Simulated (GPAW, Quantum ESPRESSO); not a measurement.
# X-ray absorption near the L₃ edge of Nb beside the emission into the same level

Nb (space group Fm3̄m, No. 225); a = 4.230 Å. The absorbing Nb atom has 12 Nb at 2.99 Å as nearest neighbours. The Nb L₃ edge was computed with PBE in GPAW, from dipole transitions into the empty bands. The core level stays filled, so the final states are those of the ground state. The lines are broadened by a Gaussian of 1.66 eV full width that widens to 3.5 eV at 25 eV.

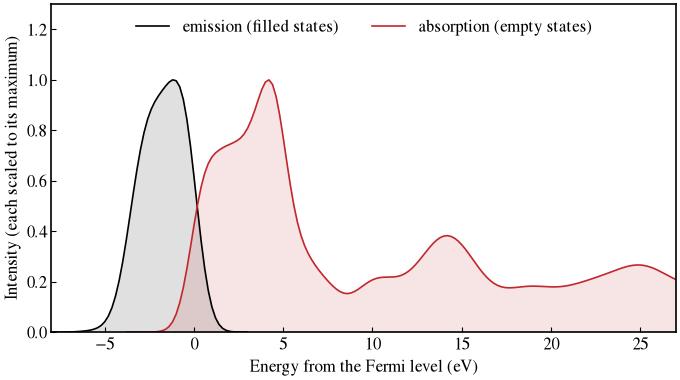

The emission is strongest 1.2 eV below the Fermi level, the absorption 4.2 eV above it. There is no gap on the mesh used, so the filled and empty parts meet. Both parts show d and s states of the Nb atom: emission the filled ones, absorption the empty ones. Small even ripples can come from the mesh. Only the L₃ part is shown: the L₂ edge isn't added. At the upper end the intensity may be too low, as the partial waves used there are incomplete. The missing core hole would change the absorption, in the first few eV most of all. Nb normally takes another structure (Im3̄m).

The underlying crystal structure is not the ambient form of Nb, or its cell was measured under non-ambient conditions.

Run times and hardware (PBE, Nb, 1 atom), all on 4 MPI ranks of Arm Neoverse V1, shared host:

| program | run | k-mesh | cutoff | spectrum's k-mesh | empty bands | wall time |
| --- | --- | --- | --- | --- | --- | --- |
| Quantum ESPRESSO's pw.x | SCF | 11×11×11 | 51 Ry | – | – | 2.7 s |
| GPAW | core-level spectrum | 14×14×14 | 500 eV | 12×12×12 | 20 | – |

[This study's Quantum ESPRESSO runs used version 7.5.]
